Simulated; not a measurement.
# Nudged elastic band, with input and output: Si5H10OF4 (part 1 of 2)

- system: Si5H10OF4
- method: RKS PBE0-D4/def2-SVP

Figures and captions count atoms from 1; the log counts them from 0 in places.

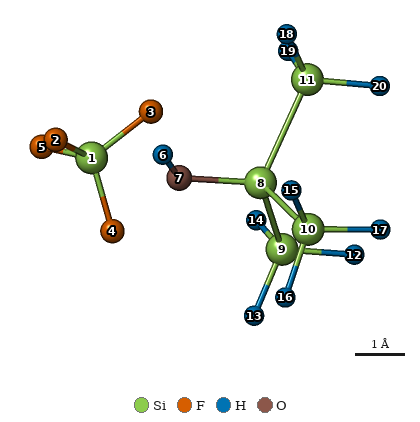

Figure 1. The structure as given in the input (ball-and-stick view, seen at a tilt; atoms are numbered from 1 in the order of the input). Bond lengths as drawn: F–Si 1.56 to 1.57 Å, H–O 0.96 Å, H–Si 1.49 Å, O–Si 1.68 Å and Si–Si 2.34 to 2.35 Å.

The input
```yaml
crystal:
  periodic: [false, false, false]
  atoms:
    - {symbol: Si, position_ang: [-2.176513, 1.932986, -1.654612]}
    - {symbol: F, position_ang: [-1.716210, 3.243756, -0.934396]}
    - {symbol: F, position_ang: [-0.978295, 1.212797, -2.356821]}
    - {symbol: F, position_ang: [-2.943324, 0.965946, -0.696738]}
    - {symbol: F, position_ang: [-3.180896, 2.361797, -2.780041]}
    - {symbol: H, position_ang: [0.127084, 2.019418, 0.684235]}
    - {symbol: O, position_ang: [-0.361453, 1.232892, 0.432362]}
    - {symbol: Si, position_ang: [0.455309, -0.228890, 0.514032]}
    - {symbol: Si, position_ang: [-1.082041, -1.916820, 0.002329]}
    - {symbol: Si, position_ang: [1.311685, -0.596009, 2.669327]}
    - {symbol: Si, position_ang: [2.243592, -0.305108, -1.006382]}
    - {symbol: H, position_ang: [-0.352065, -3.210082, 0.115349]}
    - {symbol: H, position_ang: [-2.220367, -1.919716, 0.958104]}
    - {symbol: H, position_ang: [-1.599092, -1.780901, -1.384740]}
    - {symbol: H, position_ang: [2.224142, 0.515669, 3.060483]}
    - {symbol: H, position_ang: [0.223030, -0.685269, 3.679733]}
    - {symbol: H, position_ang: [2.085006, -1.867380, 2.675442]}
    - {symbol: H, position_ang: [3.136268, 0.870645, -0.801147]}
    - {symbol: H, position_ang: [1.771790, -0.302081, -2.416162]}
    - {symbol: H, position_ang: [3.032451, -1.543545, -0.760356]}
basis:
  gaussian: {orbitals: def2-SVP}
hamiltonian: {xc: pbe0, dispersion: d4}
neb:
  images: 5
  climbing: true
  max_iterations: 40
  initial_path: idpp
  final_atoms:
    - {symbol: Si, position_ang: [-1.564841, 1.459715, -1.594987]}
    - {symbol: F, position_ang: [-0.679824, 2.638352, 1.878394]}
    - {symbol: F, position_ang: [-0.626116, 1.548956, -2.848919]}
    - {symbol: F, position_ang: [-2.676784, 0.396226, -1.901883]}
    - {symbol: F, position_ang: [-2.240331, 2.851379, -1.362967]}
    - {symbol: H, position_ang: [-0.790881, 2.204141, 1.058906]}
    - {symbol: O, position_ang: [-0.733671, 1.060410, -0.280798]}
    - {symbol: Si, position_ang: [0.239276, -0.270525, 0.179364]}
    - {symbol: Si, position_ang: [-1.034234, -2.233451, 0.008378]}
    - {symbol: Si, position_ang: [0.977270, 0.007855, 2.385686]}
    - {symbol: Si, position_ang: [2.079687, -0.393687, -1.269928]}
    - {symbol: H, position_ang: [-0.180700, -3.352344, 0.490416]}
    - {symbol: H, position_ang: [-2.255118, -2.141382, 0.851135]}
    - {symbol: H, position_ang: [-1.424965, -2.488650, -1.403060]}
    - {symbol: H, position_ang: [1.860962, 1.189760, 2.528674]}
    - {symbol: H, position_ang: [-0.154918, 0.058261, 3.341930]}
    - {symbol: H, position_ang: [1.771945, -1.228479, 2.635244]}
    - {symbol: H, position_ang: [2.838596, 0.884414, -1.258412]}
    - {symbol: H, position_ang: [1.642093, -0.697058, -2.657784]}
    - {symbol: H, position_ang: [2.952655, -1.493794, -0.779390]}
```

Machine: 4 CPU threads and a GPU, shared host.

Launched with:
```bash
dft run in.yaml --threads 4 --pin off --events-out ev --progress --plain --max-ram 66560MiB --backend cuda --devices 0, --max-vram 37GiB
```

Log
```
Functional definition: PBE0
  name "PBE0"
  cite "Adamo & Barone, J. Chem. Phys. 110, 6158 (1999) doi:10.1063/1.478522"
  cite "Perdew, Burke & Ernzerhof, Phys. Rev. Lett. 77, 3865 (1996) doi:10.1103/PhysRevLett.77.3865"
  parent pbe
  parameter a = 0.25
  parameter kappa = 0.804
  parameter beta = 0.06672455060314922
  exchange = (1 - a)*pbe_x(kappa = kappa, mu = beta*pi^2/3) + a*exact_x
  correlation = pbe_c(beta = beta)
2111 factors; integrals over basis functions are off by at most 3.3e-4 eV
mean field evaluation 1: about -52413.9349 eV, gradient 6.7e1 eV
mean field evaluation 2: about -52405.7216 eV, gradient 9.6e1 eV
mean field evaluation 4: about -52421.0483 eV, gradient 3.6e0 eV
mean field evaluation 8: about -52421.0670 eV, gradient 1.0e-1 eV
mean field evaluation 16: about -52421.0671 eV, gradient 3.5e-5 eV
mean field -52421.06706229 eV, -1926.4386822638 hartree, gradient 3.5e-5 eV, S^2 0.000000; 0 other end points of the search recorded, 0 dependent functions left out
the calculation of the forces begins
reference -52421.06710319 eV, -1926.4386837669 hartree; 62, 62 occupied and 148, 148 virtual orbitals, 2111 factors
2111 factors; integrals over basis functions are off by at most 1.1e-3 eV
mean field evaluation 32: about -52421.0192 eV, gradient 3.0e-5 eV
mean field -52421.01921332 eV, -1926.4369238466 hartree, gradient 3.0e-5 eV, S^2 0.000000; 0 other end points of the search recorded, 0 dependent functions left out
[... from here on the field's lines of each further geometry are left out, up to the last ...]
WARN: NEB end point (image 0): max|allowed force component| = 9.214e-1 eV/Å (the criterion of neb.relax_end_points is 1.000e-2). That is over neb.f_tol: it is no minimum, so the barrier can be far off. Relax it first
WARN: NEB end point (image 6): max|allowed force component| = 1.021e0 eV/Å (the criterion of neb.relax_end_points is 1.000e-2). That is over neb.f_tol: it is no minimum, so the barrier can be far off. Relax it first
NEB iter   1: max|band force component| = 5.143e0 eV/Å  barrier→ = 5.4938 eV  barrier← = 5.4805 eV  Δτ_max = 0.2000 Å  (195 SCF iters)
NEB iter   2: max|band force component| = 5.097e0 eV/Å  barrier→ = 3.1536 eV  barrier← = 3.1403 eV  Δτ_max = 0.2000 Å  (153 SCF iters)
NEB iter   3: max|band force component| = 1.109e1 eV/Å  barrier→ = 1.8792 eV  barrier← = 1.8659 eV  Δτ_max = 0.1008 Å  (163 SCF iters)
NEB iter   4: max|band force component| = 2.762e0 eV/Å  barrier→ = 1.2672 eV  barrier← = 1.2539 eV  Δτ_max = 0.2000 Å  (142 SCF iters)
NEB iter   5: max|band force component| = 2.533e0 eV/Å  barrier→ = 0.9372 eV  barrier← = 0.9239 eV  Δτ_max = 0.1003 Å  (150 SCF iters)
NEB iter   6: max|band force component| = 8.384e-1 eV/Å  barrier→ = 0.6819 eV  barrier← = 0.6686 eV  Δτ_max = 0.2000 Å  (146 SCF iters)
NEB iter   7: max|band force component| = 6.353e-1 eV/Å  barrier→ = 0.5226 eV  barrier← = 0.5093 eV  Δτ_max = 0.0973 Å  (146 SCF iters)
NEB iter   8: max|band force component| = 3.992e-1 eV/Å  barrier→ = 0.4741 eV  barrier← = 0.4608 eV  CI = image 4  Δτ_max = 0.2000 Å  (146 SCF iters)
NEB iter   9: max|band force component| = 1.596e0 eV/Å  barrier→ = 0.8661 eV  barrier← = 0.8529 eV  CI = image 4  Δτ_max = 0.0990 Å  (144 SCF iters)
NEB iter  10: max|band force component| = 1.099e0 eV/Å  barrier→ = 0.8941 eV  barrier← = 0.8808 eV  CI = image 4  Δτ_max = 0.2000 Å  (143 SCF iters)
NEB iter  11: max|band force component| = 6.973e-1 eV/Å  barrier→ = 0.8726 eV  barrier← = 0.8593 eV  CI = image 4  Δτ_max = 0.0974 Å  (138 SCF iters)
NEB iter  12: max|band force component| = 4.691e-1 eV/Å  barrier→ = 0.8252 eV  barrier← = 0.8119 eV  CI = image 4  Δτ_max = 0.1994 Å  (142 SCF iters)
NEB iter  13: max|band force component| = 5.549e-1 eV/Å  barrier→ = 0.8148 eV  barrier← = 0.8015 eV  CI = image 4  Δτ_max = 0.0998 Å  (139 SCF iters)
NEB iter  14: max|band force component| = 4.775e-1 eV/Å  barrier→ = 0.8165 eV  barrier← = 0.8032 eV  CI = image 4  Δτ_max = 0.1000 Å  (141 SCF iters)
NEB iter  15: max|band force component| = 3.938e-1 eV/Å  barrier→ = 0.8009 eV  barrier← = 0.7876 eV  CI = image 4  Δτ_max = 0.0501 Å  (137 SCF iters)
NEB iter  16: max|band force component| = 2.926e-1 eV/Å  barrier→ = 0.7760 eV  barrier← = 0.7627 eV  CI = image 4  Δτ_max = 0.1004 Å  (130 SCF iters)
NEB iter  17: max|band force component| = 3.459e-1 eV/Å  barrier→ = 0.7420 eV  barrier← = 0.7287 eV  CI = image 4  Δτ_max = 0.0500 Å  (134 SCF iters)
NEB iter  18: max|band force component| = 2.998e-1 eV/Å  barrier→ = 0.7175 eV  barrier← = 0.7042 eV  CI = image 4  Δτ_max = 0.1000 Å  (138 SCF iters)
NEB iter  19: max|band force component| = 2.479e-1 eV/Å  barrier→ = 0.6834 eV  barrier← = 0.6701 eV  CI = image 4  Δτ_max = 0.1001 Å  (143 SCF iters)
NEB iter  20: max|band force component| = 7.298e-1 eV/Å  barrier→ = 0.6533 eV  barrier← = 0.6400 eV  CI = image 4  Δτ_max = 0.0500 Å  (145 SCF iters)
NEB iter  21: max|band force component| = 2.181e-1 eV/Å  barrier→ = 0.6390 eV  barrier← = 0.6257 eV  CI = image 4  Δτ_max = 0.1000 Å  (139 SCF iters)
NEB iter  22: max|band force component| = 2.092e-1 eV/Å  barrier→ = 0.6105 eV  barrier← = 0.5972 eV  CI = image 4  Δτ_max = 0.1994 Å  (141 SCF iters)
NEB iter  23: max|band force component| = 9.686e-1 eV/Å  barrier→ = 0.5672 eV  barrier← = 0.5539 eV  CI = image 4  Δτ_max = 0.1028 Å  (144 SCF iters)
NEB iter  24: max|band force component| = 2.152e-1 eV/Å  barrier→ = 0.5492 eV  barrier← = 0.5359 eV  CI = image 4  Δτ_max = 0.1871 Å  (145 SCF iters)
NEB iter  25: max|band force component| = 4.286e-1 eV/Å  barrier→ = 0.5289 eV  barrier← = 0.5156 eV  CI = image 4  Δτ_max = 0.0942 Å  (146 SCF iters)
NEB iter  26: max|band force component| = 2.206e-1 eV/Å  barrier→ = 0.5207 eV  barrier← = 0.5074 eV  CI = image 4  Δτ_max = 0.0942 Å  (146 SCF iters)
NEB iter  27: max|band force component| = 1.152e-1 eV/Å  barrier→ = 0.5152 eV  barrier← = 0.5019 eV  CI = image 4  Δτ_max = 0.0751 Å  (143 SCF iters)
NEB iter  28: max|band force component| = 9.073e-2 eV/Å  barrier→ = 0.5109 eV  barrier← = 0.4976 eV  CI = image 4  Δτ_max = 0.0823 Å  (140 SCF iters)
NEB iter  29: max|band force component| = 1.295e-1 eV/Å  barrier→ = 0.5074 eV  barrier← = 0.4941 eV  CI = image 4  Δτ_max = 0.0411 Å  (146 SCF iters)
NEB iter  30: max|band force component| = 5.129e-2 eV/Å  barrier→ = 0.5054 eV  barrier← = 0.4921 eV  CI = image 4  Δτ_max = 0.0823 Å  (141 SCF iters)
NEB iter  31: max|band force component| = 1.848e-1 eV/Å  barrier→ = 0.5027 eV  barrier← = 0.4894 eV  CI = image 4  Δτ_max = 0.0411 Å  (145 SCF iters)
NEB iter  32: max|band force component| = 5.484e-2 eV/Å  barrier→ = 0.5010 eV  barrier← = 0.4877 eV  CI = image 4  Δτ_max = 0.0750 Å  (144 SCF iters)
the calculation of the forces begins
reference -52420.57980989 eV, -1926.4207760681 hartree; 62, 62 occupied and 148, 148 virtual orbitals, 2112 factors
these checks for a lower state are left out or cut short: stability, starts, cluster_reference, orbital_swaps, neighbouring_geometries, increment
2113 factors; integrals over basis functions are off by at most 1.2e-3 eV
mean field -52419.63043817 eV, -1926.3858873010 hartree, gradient 2.7e-6 eV, S^2 0.000000; 0 other end points of the search recorded, 0 dependent functions left out
the calculation of the forces begins
reference -52419.63047619 eV, -1926.3858886981 hartree; 62, 62 occupied and 148, 148 virtual orbitals, 2113 factors
NEB iter  33: max|band force component| = 4.801e-2 eV/Å  barrier→ = 0.4998 eV  barrier← = 0.4865 eV  CI = image 4  CI's point: of a kind that is not told: the force calls were inconclusive, a negative curvature could not be distinguished from the path's own, the only one lies far off the path, or fixed occupations may fill a level only in part  Δτ_max = 0.0000 Å  (2369 SCF iters)
```

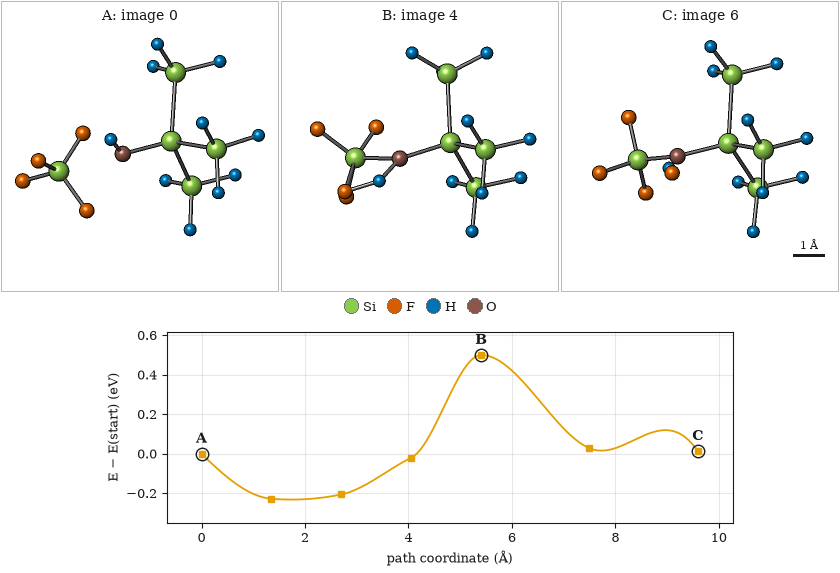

Figure 2. Images of the last band (counted from 0; ball-and-stick, seen at a tilt) above the energy along the path; the line is a cubic interpolation that uses the forces. The highest image is number 4, 0.500 eV above the start and 0.487 eV above the end (the climbing image); the end lies 0.013 eV above the start. The path is 9.59 Å long. The band converged in 33 iterations. The end points carry forces over 0.1 eV/Å, so they aren't fully relaxed minima and the barriers are approximate.

```
Total energy: -52421.13819089 eV, -1926.4412961915 hartree
Atom 0 at    -1.436946     1.708111    -1.246182 Å, force     0.044212     0.006791    -0.019406 eV/Å
Atom 1 at    -1.992793     2.678748     0.261623 Å, force    -0.006495     0.011744     0.006163 eV/Å
Atom 2 at    -0.711528     0.662647    -2.276166 Å, force    -0.000477    -0.003123     0.003351 eV/Å
Atom 3 at    -2.951877     1.237770    -1.469651 Å, force     0.004126     0.012374     0.009744 eV/Å
Atom 4 at    -0.958030     3.078912    -1.918997 Å, force    -0.024080    -0.003547     0.004519 eV/Å
Atom 5 at    -1.222872     1.910477     0.697198 Å, force     0.005091    -0.020117    -0.008389 eV/Å
Atom 6 at    -0.576802     1.090594     0.130110 Å, force    -0.018829    -0.010879    -0.000525 eV/Å
Atom 7 at     0.373271    -0.367212     0.335133 Å, force     0.000971    -0.000776     0.007648 eV/Å
Atom 8 at    -1.122475    -2.169052     0.186959 Å, force    -0.000627    -0.001253    -0.000064 eV/Å
Atom 9 at     1.306924    -0.163224     2.475525 Å, force    -0.004921     0.006974     0.001488 eV/Å
Atom 10 at     1.994272    -0.398779    -1.363894 Å, force     0.002782     0.004158    -0.007634 eV/Å
Atom 11 at    -0.372019    -3.423661     0.500937 Å, force     0.003378     0.001598    -0.003055 eV/Å
Atom 12 at    -2.229648    -1.992684     1.175210 Å, force     0.002599     0.000764     0.002342 eV/Å
Atom 13 at    -1.679289    -2.239639    -1.195180 Å, force    -0.004416     0.001694     0.000094 eV/Å
Atom 14 at     2.231856     1.008887     2.531590 Å, force    -0.000979     0.000132    -0.000582 eV/Å
Atom 15 at     0.220506     0.013065     3.487233 Å, force     0.003453     0.000723     0.002678 eV/Å
Atom 16 at     2.065563    -1.416165     2.770553 Å, force    -0.001369    -0.001758    -0.002858 eV/Å
Atom 17 at     2.377084     1.010172    -1.675323 Å, force    -0.004608    -0.003427    -0.000970 eV/Å
Atom 18 at     1.494133    -1.104917    -2.575438 Å, force     0.002223    -0.003376    -0.002747 eV/Å
Atom 19 at     3.190771    -1.123943    -0.831239 Å, force    -0.002036     0.001304     0.008203 eV/Å
Dipole moment:     0.449118    -0.478063     0.575467 e Å
```

The run behind this (20 atoms in its input) took 8.2 min of wall time on one NVIDIA H100 GPU, with 4 threads of AMD EPYC 7R13. The machine and GPU were shared, and the program was a development build.
